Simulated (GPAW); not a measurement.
# ScHO₂: electron bands

ScHO₂, trigonal, space group R3̄m (No. 166), a = 3.233 Å and c = 13.593 Å. These bands were computed with LDA in GPAW (a plane-wave cutoff of 600 eV). Dots are the computed points. Zero is the top of the valence band.

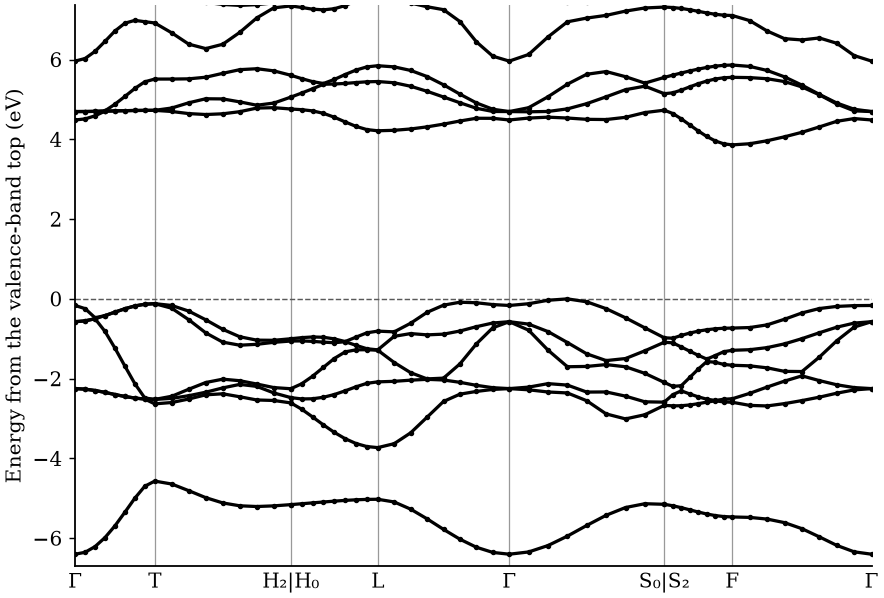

**Where on the path is the highest filled state?** Between Γ and S₀ (about 37 % of the way from Γ).

**Where does the lowest empty state lie?** At F.

**Is the gap on this path direct, and how large is it?** Indirect, 3.86 eV; the smallest vertical gap is 4.53 eV.

Gaps from LDA tend to fall short of measured ones, often by a third or more. The run says nothing on whether this crystal structure is the stable one.

Measured cost of this study's runs, whether or not they are used above (GPAW, LDA, ScHO2, 4 atoms, cutoff 600 eV), all on 4 MPI ranks of Arm Neoverse V1, shared host:

| run | k-mesh | wall time |
| --- | --- | --- |
| SCF | 8×8×8 | 20 s |
| bands | – | 14 s |

Each time is that of one step. Some steps read the files of earlier runs, which need not all be listed here.
